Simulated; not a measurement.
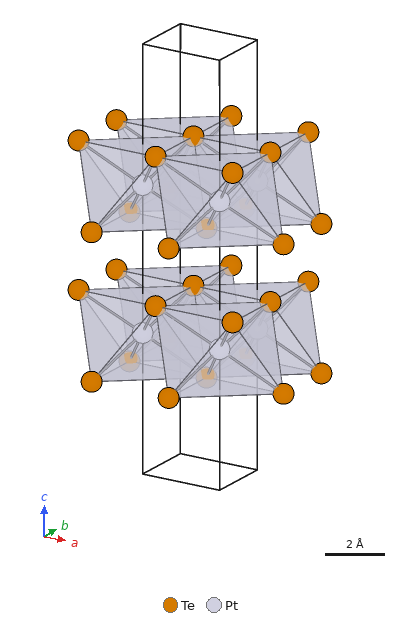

**Figure 1.** The starting structure (polyhedral view of the cell of the calculation, with the vacuum cut short, seen slightly off an axis; polyhedra are completed across the faces of the cell).

Run report: PtTe$_{2}$, geometry relaxation (part 1 of 2)

System: PtTe$_{2}$ (slab, 6 atoms in the cell).
Method: DFT LDA, scalar-relativistic, plane waves, PAW, no spin polarisation.

The structure derives from an entry of the Crystallography Open Database.

The program's output:
```
Engine: dft, x86_64-unknown-linux-gnu
Pseudopotentials: kind: paw
Pseudopotential: Te, paw, valence charge 16, recommended cutoff 420 eV (normal), Te.paw
Pseudopotential: Pt, paw, valence charge 18, recommended cutoff 420 eV (normal), Pt.paw
Functional definition: SPW92
  exchange = slater_x
  correlation = pw_c
Crystal: 6 atoms, lattice volume = 579.341 Å³
Basis set: ecut = 420 eV, 11371 PW (Γ)
Bands: 60, of which v1, the nominal top of the filled ones, is band 50 counted from 1 (49 counted from 0)
Symmetry: 12 space group operations
Space group: P-3m1 (ITA 164), of the structure as read, at distance tolerance 8.3e-5 Å
k-points: 19 of 144
Non-local potential: Te, projectors of the file, l = 0: 2, l = 1: 2, l = 2: 2, l = 3: 2
Non-local potential: Pt, projectors of the file, l = 0: 3, l = 1: 2, l = 2: 2, l = 3: 1
PAW form: soft (Blöchl's): semilocal exchange-correlation on the pseudo side does not see the compensation charge
PAW frozen core: Te, regenerated for the run's functional, and the local potential with it (the file was generated under x = pbe(κ = 0.804, μ = 0.2195149727645171), c = pbe(β = 0.06672455060314922))
PAW frozen core: Pt, regenerated for the run's functional, and the local potential with it (the file was generated under x = pbe(κ = 0.804, μ = 0.2195149727645171), c = pbe(β = 0.06672455060314922))
PAW one-centre angular grid: Te, 590 points (default); XC on 64 Gauss nodes
PAW one-centre angular grid: Pt, 590 points (default); XC on 64 Gauss nodes
Initial density: superposition of atomic densities (neutral atoms: chi_scale 0, normalization atom), corrected by the library's trained network
Initial wavefunctions: pseudopotential atomic-orbital guess
Functional: x = slater, c = lda
SCF iter   1: F=—  HF=-51800.806754 eV  |F-HF|=—  |Δ(HF+E_count)|=         —  Δρ=3.24e-3  dr2=5.88e-2  ethr=1.77e-3  ⟨swp⟩=16.2  Hψ=7213  notcnv=0  defer=14
preconditioner: auto → LDOS  [metal: Δε(μ)=0.030 eV  Ē_g=8.601 eV  σ=0.100 eV  W_gap=0.17  n_scr=104 (ndim 8)  ℏωp=10.2 eV  f_vac=0.719  D(μ)=2.60/eV (n_scr^D=10)  β→1.0]
SCF iter   2: F=—  HF=-51800.786762 eV  |F-HF|=—  |Δ(HF+E_count)|=   2.00e-2  Δρ=1.44e-3  dr2=2.16e-2  ethr=5.88e-5  ⟨swp⟩=3.6  Hψ=3226  notcnv=0  defer=77
SCF iter   3: F=—  HF=-51800.781386 eV  |F-HF|=—  |Δ(HF+E_count)|=   5.38e-3  Δρ=4.79e-4  dr2=2.33e-3  ethr=2.16e-5  ⟨swp⟩=2.7  Hψ=2139  notcnv=0  defer=77
SCF iter   4: F=—  HF=-51800.780684 eV  |F-HF|=—  |Δ(HF+E_count)|=   7.02e-4  Δρ=7.10e-5  dr2=7.46e-5  ethr=2.33e-6  ⟨swp⟩=3.7  Hψ=2516  notcnv=0  defer=77
SCF iter   5: F=—  HF=-51800.780927 eV  |F-HF|=—  |Δ(HF+E_count)|=   2.43e-4  Δρ=2.42e-5  dr2=2.92e-6  ethr=7.46e-8  ⟨swp⟩=2.6  Hψ=2105  notcnv=0  defer=76
SCF iter   6: F=—  HF=-51800.780934 eV  |F-HF|=—  |Δ(HF+E_count)|=   6.82e-6  Δρ=8.58e-6  dr2=1.04e-6  ethr=2.92e-9  ⟨swp⟩=3.6  Hψ=2545  notcnv=0  defer=73
iter 7 did not close the SCF: its close was put off until two iterations running show no level that it waits for move by more than its bar (scf_convergence_deferred on its scf_iter line)
SCF iter   7: F=-51800.780934 eV  HF=-51800.780934 eV  |F-HF|=1.30e-7  |Δ(HF+E_count)|=   1.36e-7  Δρ=2.68e-6  dr2=7.22e-8  ethr=1.00e-10  ⟨swp⟩=29.7  Hψ=13174  notcnv=0
iter 8 did not close the SCF: its close was put off until two iterations running show no level that it waits for move by more than its bar (scf_convergence_deferred on its scf_iter line)
SCF iter   8: F=-51800.780934 eV  HF=-51800.780934 eV  |F-HF|=1.03e-8  |Δ(HF+E_count)|=   1.54e-7  Δρ=7.29e-7  dr2=1.13e-8  ethr=7.22e-11  ⟨swp⟩=11.3  Hψ=8837  notcnv=0
SCF iter   9: F=-51800.780934 eV  HF=-51800.780934 eV  |F-HF|=9.24e-10  |Δ(HF+E_count)|=   1.65e-8  Δρ=2.45e-7  dr2=4.37e-10  ethr=1.13e-11  ⟨swp⟩=10.3  Hψ=8167  notcnv=0
SCF 1 converged in 9 iterations: F = -51800.780934 eV  dr2 = 4.37e-10
  greatest PAW one-centre occupation: 1.000 electrons in one spin orbital (limit 2), on the Pt atom at site 4 (counted from 0), in its partial waves of l = 0
relax step   1: F+E_penalty+E_count = -51800.78093431 eV  Δ(F+E_penalty+E_count) = +0.000e0 eV  max|allowed force component| = 5.294e-1 eV/Å  Δτ_max = 0.0000 Å  P = -3.850 N/m  Ω = 579.341 Å³  fix = [c, alpha, beta]  reactions: c -0.000 N/m  (9 SCF iters, dr2 threshold 1.00e-7 eV, accepted)
Crystal: 6 atoms, lattice volume = 568.383 Å³
Basis set: ecut = 420 eV, 11239 PW (Γ)
Initial density: handed on by an earlier stage of this run
Initial wavefunctions: those handed on with the density
iter 1 solved again at ethr=8.91e-5 eV; its pass at ethr=3.10e-3 eV (dr2=8.91e-2 eV) is discarded
SCF iter   1: F=—  HF=-51800.480283 eV  |F-HF|=—  |Δ(HF+E_count)|=         —  Δρ=4.62e-3  dr2=8.81e-2  ethr=8.91e-5  ⟨swp⟩=3.5  Hψ=7404  notcnv=0
preconditioner: auto → LDOS  [insulator: Δε(μ)=0.160 eV  Ē_g=9.107 eV  σ=0.100 eV  W_gap=0.63  n_scr=104 (ndim 8)  ℏωp=10.3 eV  f_vac=0.728  D(μ)=2.12/eV (n_scr^D=10)  ε∞_Penn≈2.3  β→1.0]
SCF iter   2: F=—  HF=-51800.469169 eV  |F-HF|=—  |Δ(HF+E_count)|=   1.11e-2  Δρ=2.02e-3  dr2=4.88e-2  ethr=8.81e-5  ⟨swp⟩=3.2  Hψ=2655  notcnv=0
SCF iter   3: F=—  HF=-51800.458044 eV  |F-HF|=—  |Δ(HF+E_count)|=   1.11e-2  Δρ=6.53e-4  dr2=4.19e-3  ethr=4.88e-5  ⟨swp⟩=2.8  Hψ=2355  notcnv=0
SCF iter   4: F=—  HF=-51800.456678 eV  |F-HF|=—  |Δ(HF+E_count)|=   1.37e-3  Δρ=1.16e-4  dr2=7.51e-5  ethr=4.19e-6  ⟨swp⟩=3.5  Hψ=2549  notcnv=0  defer=3
SCF iter   5: F=—  HF=-51800.456929 eV  |F-HF|=—  |Δ(HF+E_count)|=   2.51e-4  Δρ=2.46e-5  dr2=4.43e-6  ethr=7.51e-8  ⟨swp⟩=4.4  Hψ=2802  notcnv=0  defer=3
iter 6 did not close the SCF: its close was put off until two iterations running show no level that it waits for move by more than its bar (scf_convergence_deferred on its scf_iter line)
SCF iter   6: F=-51800.456939 eV  HF=-51800.456938 eV  |F-HF|=7.35e-7  |Δ(HF+E_count)|=   8.87e-6  Δρ=7.91e-6  dr2=4.25e-7  ethr=6.00e-10  ⟨swp⟩=27.3  Hψ=13746  notcnv=0
iter 7 did not close the SCF: its close was put off until two iterations running show no level that it waits for move by more than its bar (scf_convergence_deferred on its scf_iter line)
SCF iter   7: F=-51800.456939 eV  HF=-51800.456939 eV  |F-HF|=3.49e-10  |Δ(HF+E_count)|=   8.36e-7  Δρ=1.61e-6  dr2=2.06e-8  ethr=4.25e-10  ⟨swp⟩=12.6  Hψ=10251  notcnv=0
SCF iter   8: F=-51800.456939 eV  HF=-51800.456939 eV  |F-HF|=4.02e-9  |Δ(HF+E_count)|=   1.56e-9  Δρ=5.19e-7  dr2=4.70e-9  ethr=2.06e-11  ⟨swp⟩=10.4  Hψ=8988  notcnv=0
SCF 2 converged in 8 iterations: F = -51800.456939 eV  dr2 = 4.70e-9
relax step   2: F+E_penalty+E_count = -51800.45693902 eV  Δ(F+E_penalty+E_count) = +3.240e-1 eV  max|allowed force component| = 1.648e0 eV/Å  Δτ_max = 0.1931 Å  P = +8.276 N/m  Ω = 568.383 Å³  energy of the carried Pulay correction = +7.948e-4 eV  fix = [c, alpha, beta]  (8 SCF iters, dr2 threshold 6.00e-7 eV, rejected (line search))
Crystal: 6 atoms, lattice volume = 571.194 Å³
Basis set: ecut = 420 eV, 11287 PW (Γ)
iter 1 solved again at ethr=5.29e-5 eV; its pass at ethr=3.10e-3 eV (dr2=5.29e-2 eV) is discarded
SCF iter   1: F=—  HF=-51800.844913 eV  |F-HF|=—  |Δ(HF+E_count)|=         —  Δρ=3.81e-3  dr2=5.68e-2  ethr=5.29e-5  ⟨swp⟩=3.7  Hψ=6628  notcnv=0
preconditioner: auto → LDOS  [metal: Δε(μ)=0.031 eV  Ē_g=8.789 eV  σ=0.100 eV  W_gap=0.17  n_scr=104 (ndim 8)  ℏωp=10.3 eV  f_vac=0.722  D(μ)=2.55/eV (n_scr^D=10)  β→1.0]
SCF iter   2: F=—  HF=-51800.843454 eV  |F-HF|=—  |Δ(HF+E_count)|=   1.46e-3  Δρ=1.98e-3  dr2=5.58e-2  ethr=5.29e-5  ⟨swp⟩=3.7  Hψ=2708  notcnv=0
SCF iter   3: F=—  HF=-51800.831123 eV  |F-HF|=—  |Δ(HF+E_count)|=   1.23e-2  Δρ=5.27e-4  dr2=4.16e-3  ethr=5.29e-5  ⟨swp⟩=2.7  Hψ=2387  notcnv=0  defer=10
SCF iter   4: F=—  HF=-51800.830217 eV  |F-HF|=—  |Δ(HF+E_count)|=   9.06e-4  Δρ=1.02e-4  dr2=4.16e-5  ethr=4.16e-6  ⟨swp⟩=3.1  Hψ=2415  notcnv=0  defer=12
SCF iter   5: F=—  HF=-51800.830233 eV  |F-HF|=—  |Δ(HF+E_count)|=   1.67e-5  Δρ=3.07e-5  dr2=1.26e-5  ethr=4.16e-8  ⟨swp⟩=4.1  Hψ=2655  notcnv=0  defer=13
SCF iter   6: F=—  HF=-51800.830267 eV  |F-HF|=—  |Δ(HF+E_count)|=   3.39e-5  Δρ=1.17e-5  dr2=9.80e-7  ethr=1.26e-8  ⟨swp⟩=3.1  Hψ=2182  notcnv=0  defer=13
SCF iter   7: F=—  HF=-51800.830496 eV  |F-HF|=—  |Δ(HF+E_count)|=   2.29e-4  Δρ=3.24e-6  dr2=1.27e-7  ethr=9.80e-10  ⟨swp⟩=3.0  Hψ=2356  notcnv=0  defer=13
SCF iter   8: F=—  HF=-51800.830496 eV  |F-HF|=—  |Δ(HF+E_count)|=   2.22e-8  Δρ=9.19e-7  dr2=5.93e-9  ethr=1.27e-10  ⟨swp⟩=3.1  Hψ=1986  notcnv=0  defer=12
SCF iter   9: F=—  HF=-51800.830496 eV  |F-HF|=—  |Δ(HF+E_count)|=   8.29e-8  Δρ=3.35e-7  dr2=7.55e-10  ethr=5.93e-12  ⟨swp⟩=3.1  Hψ=2335  notcnv=0  defer=12
SCF iter  10: F=—  HF=-51800.830496 eV  |F-HF|=—  |Δ(HF+E_count)|=   7.25e-9  Δρ=1.01e-7  dr2=8.35e-11  ethr=1.00e-12  ⟨swp⟩=3.9  Hψ=2666  notcnv=0  defer=12
SCF iter  11: F=—  HF=-51800.830496 eV  |F-HF|=—  |Δ(HF+E_count)|=  7.06e-10  Δρ=3.74e-8  dr2=1.08e-11  ethr=1.00e-12  ⟨swp⟩=1.4  Hψ=1175  notcnv=0  defer=12
iter 12 did not close the SCF: its close was put off until two iterations running show no level that it waits for move by more than its bar (scf_convergence_deferred on its scf_iter line)
SCF iter  12: F=-51800.830496 eV  HF=-51800.830496 eV  |F-HF|=4.22e-10  |Δ(HF+E_count)|=  4.37e-11  Δρ=1.23e-8  dr2=1.30e-12  ethr=1.00e-12  ⟨swp⟩=17.1  Hψ=7776  notcnv=0
iter 13 did not close the SCF: its close was put off until two iterations running show no level that it waits for move by more than its bar (scf_convergence_deferred on its scf_iter line)
SCF iter  13: F=-51800.830496 eV  HF=-51800.830496 eV  |F-HF|=3.06e-10  |Δ(HF+E_count)|=  4.51e-10  Δρ=3.32e-9  dr2=1.03e-13  ethr=1.00e-12  ⟨swp⟩=5.3  Hψ=5037  notcnv=0
SCF iter  14: F=-51800.830496 eV  HF=-51800.830496 eV  |F-HF|=1.75e-10  |Δ(HF+E_count)|=  1.31e-10  Δρ=6.95e-10  dr2=3.07e-15  ethr=1.00e-12  ⟨swp⟩=4.9  Hψ=4255  notcnv=0
SCF 3 converged in 14 iterations: F = -51800.830496 eV  dr2 = 3.07e-15
relax step   3: F+E_penalty+E_count = -51800.83049576 eV  Δ(F+E_penalty+E_count) = -4.956e-2 eV  max|allowed force component| = 1.968e-1 eV/Å  Δτ_max = 0.0927 Å  P = -0.269 N/m  Ω = 571.194 Å³  energy of the carried Pulay correction = +5.895e-4 eV  fix = [c, alpha, beta]  reactions: c -0.000 N/m  (14 SCF iters, accepted)
Crystal: 6 atoms, lattice volume = 569.041 Å³
Basis set: ecut = 420 eV, 11263 PW (Γ)
iter 1 solved again at ethr=5.72e-5 eV; its pass at ethr=3.10e-3 eV (dr2=5.72e-2 eV) is discarded
SCF iter   1: F=—  HF=-51800.844995 eV  |F-HF|=—  |Δ(HF+E_count)|=         —  Δρ=5.97e-3  dr2=5.51e-2  ethr=5.72e-5  ⟨swp⟩=3.0  Hψ=6105  notcnv=0
preconditioner: auto → LDOS  [metal: Δε(μ)=0.038 eV  Ē_g=8.782 eV  σ=0.100 eV  W_gap=0.21  n_scr=104 (ndim 8)  ℏωp=10.3 eV  f_vac=0.719  D(μ)=2.42/eV (n_scr^D=10)  β→1.0]
SCF iter   2: F=—  HF=-51800.837287 eV  |F-HF|=—  |Δ(HF+E_count)|=   7.71e-3  Δρ=1.39e-3  dr2=2.66e-2  ethr=5.51e-5  ⟨swp⟩=3.1  Hψ=2489  notcnv=0
SCF iter   3: F=—  HF=-51800.832040 eV  |F-HF|=—  |Δ(HF+E_count)|=   5.25e-3  Δρ=6.00e-4  dr2=8.20e-3  ethr=2.66e-5  ⟨swp⟩=3.1  Hψ=2619  notcnv=0
SCF iter   4: F=—  HF=-51800.830890 eV  |F-HF|=—  |Δ(HF+E_count)|=   1.15e-3  Δρ=1.86e-4  dr2=5.29e-4  ethr=8.20e-6  ⟨swp⟩=2.4  Hψ=1508  notcnv=0
SCF iter   5: F=—  HF=-51800.830987 eV  |F-HF|=—  |Δ(HF+E_count)|=   9.74e-5  Δρ=4.17e-5  dr2=3.13e-5  ethr=5.29e-7  ⟨swp⟩=3.2  Hψ=2166  notcnv=0
SCF iter   6: F=—  HF=-51800.830982 eV  |F-HF|=—  |Δ(HF+E_count)|=   5.00e-6  Δρ=7.25e-6  dr2=7.89e-7  ethr=3.13e-8  ⟨swp⟩=3.5  Hψ=2355  notcnv=0
SCF iter   7: F=-51800.830982 eV  HF=-51800.830982 eV  |F-HF|=1.92e-8  |Δ(HF+E_count)|=   2.48e-8  Δρ=2.62e-6  dr2=4.95e-8  ethr=6.00e-10  ⟨swp⟩=23.3  Hψ=12601  notcnv=0
SCF 4 converged in 7 iterations: F = -51800.830982 eV  dr2 = 4.95e-8
relax step   4: F+E_penalty+E_count = -51800.83098220 eV  Δ(F+E_penalty+E_count) = -4.864e-4 eV  max|allowed force component| = 1.958e-1 eV/Å  Δτ_max = 0.0958 Å  P = +0.567 N/m  Ω = 569.041 Å³  energy of the carried Pulay correction = +7.466e-4 eV  fix = [c, alpha, beta]  reactions: c +0.000 N/m  (7 SCF iters, dr2 threshold 6.00e-7 eV, accepted)
Crystal: 6 atoms, lattice volume = 569.784 Å³
iter 1 solved again at ethr=8.73e-6 eV; its pass at ethr=3.10e-3 eV (dr2=8.73e-3 eV) is discarded
SCF iter   1: F=—  HF=-51800.841009 eV  |F-HF|=—  |Δ(HF+E_count)|=         —  Δρ=2.50e-3  dr2=9.24e-3  ethr=8.73e-6  ⟨swp⟩=3.1  Hψ=5570  notcnv=0
preconditioner: auto → LDOS  [metal: Δε(μ)=0.033 eV  Ē_g=8.772 eV  σ=0.100 eV  W_gap=0.18  n_scr=104 (ndim 8)  ℏωp=10.3 eV  f_vac=0.721  D(μ)=2.47/eV (n_scr^D=10)  β→1.0]
SCF iter   2: F=—  HF=-51800.839719 eV  |F-HF|=—  |Δ(HF+E_count)|=   1.29e-3  Δρ=5.82e-4  dr2=4.57e-3  ethr=8.73e-6  ⟨swp⟩=3.0  Hψ=2317  notcnv=0
SCF iter   3: F=—  HF=-51800.838769 eV  |F-HF|=—  |Δ(HF+E_count)|=   9.50e-4  Δρ=2.44e-4  dr2=1.38e-3  ethr=4.57e-6  ⟨swp⟩=2.9  Hψ=2460  notcnv=0
SCF iter   4: F=—  HF=-51800.838583 eV  |F-HF|=—  |Δ(HF+E_count)|=   1.86e-4  Δρ=7.82e-5  dr2=9.57e-5  ethr=1.38e-6  ⟨swp⟩=2.4  Hψ=1620  notcnv=0
SCF iter   5: F=—  HF=-51800.838796 eV  |F-HF|=—  |Δ(HF+E_count)|=   2.13e-4  Δρ=1.30e-5  dr2=3.33e-6  ethr=9.57e-8  ⟨swp⟩=2.9  Hψ=2123  notcnv=0
SCF iter   6: F=-51800.838796 eV  HF=-51800.838796 eV  |F-HF|=2.82e-9  |Δ(HF+E_count)|=   3.34e-8  Δρ=3.41e-6  dr2=2.08e-7  ethr=6.00e-10  ⟨swp⟩=24.1  Hψ=13038  notcnv=0
SCF 5 converged in 6 iterations: F = -51800.838796 eV  dr2 = 2.08e-7
relax step   5: F+E_penalty+E_count = -51800.83879605 eV  Δ(F+E_penalty+E_count) = -7.814e-3 eV  max|allowed force component| = 1.200e-2 eV/Å  Δτ_max = 0.0423 Å  P = +0.016 N/m  Ω = 569.784 Å³  energy of the carried Pulay correction = +6.923e-4 eV  fix = [c, alpha, beta]  reactions: c +0.000 N/m  (6 SCF iters, dr2 threshold 6.00e-7 eV, accepted)
Crystal: 6 atoms, lattice volume = 569.820 Å³
Basis set: ecut = 420 eV, 11275 PW (Γ)
iter 1 solved again at ethr=1.28e-7 eV; its pass at ethr=3.10e-3 eV (dr2=1.28e-4 eV) is discarded
SCF iter   1: F=—  HF=-51800.838648 eV  |F-HF|=—  |Δ(HF+E_count)|=         —  Δρ=2.98e-4  dr2=1.31e-4  ethr=1.28e-7  ⟨swp⟩=3.4  Hψ=5038  notcnv=0
preconditioner: auto → LDOS  [metal: Δε(μ)=0.032 eV  Ē_g=8.771 eV  σ=0.100 eV  W_gap=0.17  n_scr=104 (ndim 8)  ℏωp=10.3 eV  f_vac=0.721  D(μ)=2.48/eV (n_scr^D=10)  β→1.0]
SCF iter   2: F=—  HF=-51800.838628 eV  |F-HF|=—  |Δ(HF+E_count)|=   1.92e-5  Δρ=6.92e-5  dr2=6.37e-5  ethr=1.28e-7  ⟨swp⟩=3.1  Hψ=2326  notcnv=0
SCF iter   3: F=—  HF=-51800.838618 eV  |F-HF|=—  |Δ(HF+E_count)|=   1.09e-5  Δρ=2.88e-5  dr2=1.82e-5  ethr=6.37e-8  ⟨swp⟩=3.0  Hψ=2424  notcnv=0
SCF iter   4: F=—  HF=-51800.838608 eV  |F-HF|=—  |Δ(HF+E_count)|=   9.54e-6  Δρ=9.16e-6  dr2=1.26e-6  ethr=1.82e-8  ⟨swp⟩=2.4  Hψ=1639  notcnv=0
SCF iter   5: F=—  HF=-51800.838838 eV  |F-HF|=—  |Δ(HF+E_count)|=   2.30e-4  Δρ=1.52e-6  dr2=4.37e-8  ethr=1.26e-9  ⟨swp⟩=3.1  Hψ=2178  notcnv=0
SCF iter   6: F=-51800.838838 eV  HF=-51800.838838 eV  |F-HF|=2.07e-9  |Δ(HF+E_count)|=   5.15e-9  Δρ=4.82e-7  dr2=3.68e-9  ethr=9.00e-12  ⟨swp⟩=19.5  Hψ=10677  notcnv=0
SCF 6 converged in 6 iterations: F = -51800.838838 eV  dr2 = 3.68e-9
relax step   6: F+E_penalty+E_count = -51800.83883774 eV  Δ(F+E_penalty+E_count) = -4.169e-5 eV  max|allowed force component| = 1.543e-3 eV/Å  Δτ_max = 0.0044 Å  P = +0.009 N/m  Ω = 569.820 Å³  energy of the carried Pulay correction = +6.897e-4 eV  fix = [c, alpha, beta]  reactions: c +0.000 N/m  (6 SCF iters, dr2 threshold 9.00e-9 eV, accepted)
Initial wavefunctions: pseudopotential atomic-orbital guess (no wavefunctions were taken with the density)
iter 1 solved again at ethr=1.43e-7 eV; its pass at ethr=3.10e-3 eV (dr2=1.43e-4 eV) is discarded
SCF iter   1: F=—  HF=-51800.837904 eV  |F-HF|=—  |Δ(HF+E_count)|=         —  Δρ=1.28e-5  dr2=1.45e-7  ethr=1.43e-7  ⟨swp⟩=7.1  Hψ=12606  notcnv=0
SCF iter   2: F=—  HF=-51800.838136 eV  |F-HF|=—  |Δ(HF+E_count)|=   2.32e-4  Δρ=2.93e-6  dr2=3.76e-8  ethr=1.45e-10  ⟨swp⟩=4.8  Hψ=3378  notcnv=0
SCF iter   3: F=—  HF=-51800.838136 eV  |F-HF|=—  |Δ(HF+E_count)|=   2.91e-8  Δρ=7.00e-7  dr2=4.24e-9  ethr=3.76e-11  ⟨swp⟩=2.9  Hψ=2363  notcnv=0
SCF iter   4: F=—  HF=-51800.838136 eV  |F-HF|=—  |Δ(HF+E_count)|=   1.48e-9  Δρ=2.01e-7  dr2=2.75e-10  ethr=4.24e-12  ⟨swp⟩=2.8  Hψ=2283  notcnv=0
SCF iter   5: F=—  HF=-51800.838136 eV  |F-HF|=—  |Δ(HF+E_count)|=  2.33e-10  Δρ=4.80e-8  dr2=2.75e-11  ethr=1.00e-12  ⟨swp⟩=3.5  Hψ=2348  notcnv=0
SCF iter   6: F=—  HF=-51800.838136 eV  |F-HF|=—  |Δ(HF+E_count)|=  2.04e-10  Δρ=1.51e-8  dr2=5.46e-12  ethr=1.00e-12  ⟨swp⟩=1.3  Hψ=1178  notcnv=0
SCF iter   7: F=-51800.838136 eV  HF=-51800.838136 eV  |F-HF|=5.82e-11  |Δ(HF+E_count)|=  2.33e-10  Δρ=8.11e-9  dr2=4.02e-13  ethr=1.00e-12  ⟨swp⟩=17.1  Hψ=7665  notcnv=0
SCF 7 converged in 7 iterations: F = -51800.838136 eV  dr2 = 4.02e-13
relax step   7: F+E_penalty+E_count = -51800.83813615 eV  Δ(F+E_penalty+E_count) = +7.016e-4 eV  max|allowed force component| = 1.519e-3 eV/Å  Δτ_max = 0.0000 Å  P = +0.010 N/m  Ω = 569.820 Å³  fix = [c, alpha, beta]  reactions: c +0.000 N/m  stress off target by 1.02e-2 N/m on what of the cell is left free  SCF on the basis re-selected at this cell (its energy is not comparable with the rows above)  (7 SCF iters)
```

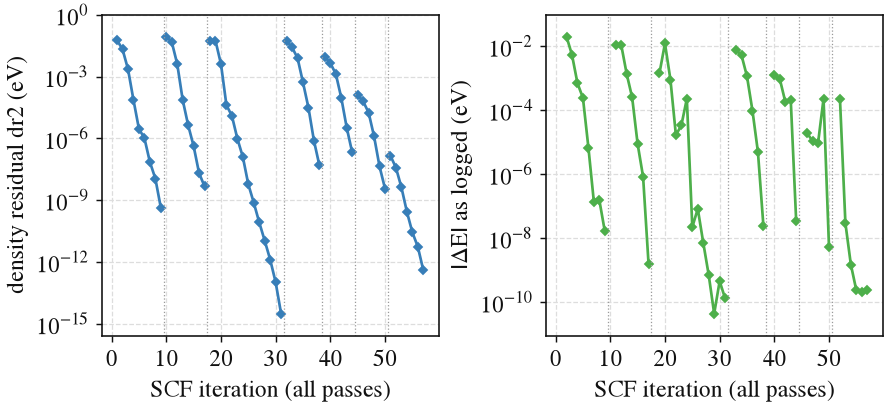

**Figure 2.** Convergence of the self-consistent field: density residual dr2 and size of the energy change against the SCF iteration. The dotted lines part the SCF passes of the relaxation: geometry steps, rejected trials and re-solves on a re-selected basis. The 7 passes take 6 to 14 iterations each, 57 in all.

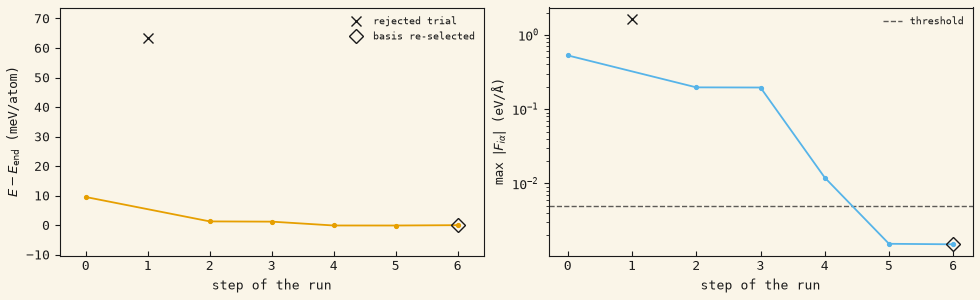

**Figure 3.** Progress of the relaxation, step by step (the first geometry is step 0 here and step 1 in the log).

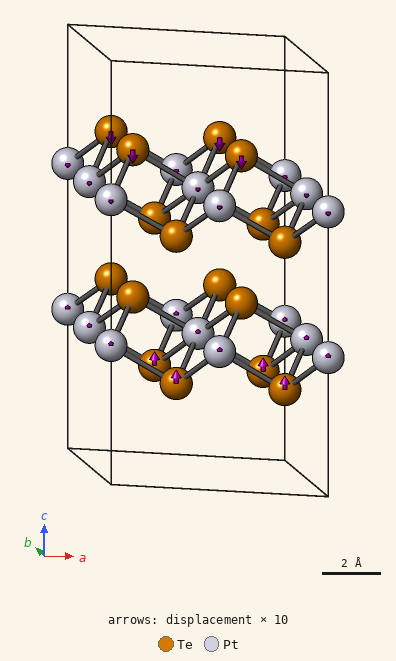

**Figure 4.** The starting structure with the displacements (without the part carried along by the change of the cell) as pink arrows, magnified 10 times (ball-and-stick view of the 2 × 2 repeat of the cell, with the vacuum cut short, seen slightly off an axis). The largest moves relative to the cell, 0.050 Å, are those of Te1 and Te6. By element the largest moves are Te 0.050 Å, Pt 0.017 Å. In the plane the drawn cell goes a 8.017 → 7.951 Å (−0.8 %), b 8.017 → 7.951 Å (−0.8 %). Among the contacts that change: Pt5–Te6 2.712 → 2.678 Å, Pt2–Te3 2.684 → 2.655 Å. The energy falls by 9.7 meV per atom in 5 geometry steps. Largest force component: 0.53 eV/Å at the start, 0.0015 eV/Å at the end. The line search rejected the trial step at point 1 (counted from 0) and went back. A last SCF at the same geometry on a re-selected plane-wave basis shifts the energy by +0.1 meV per atom. (Atoms are counted from 1 in the order of the input.)

A run of the LDA cell relaxation behind this (6 atoms in its input) took 61 s of wall time on 2 threads of AMD EPYC 9R45 (Zen 5), with a peak memory of 1.1 GiB. Launch command: `dft run input.yaml --threads 2 --pin off --max-ram 5120MiB --backend cpu --events-out ev --progress --plain --runs-dir out`. The host was shared with other jobs. The program was a development build.
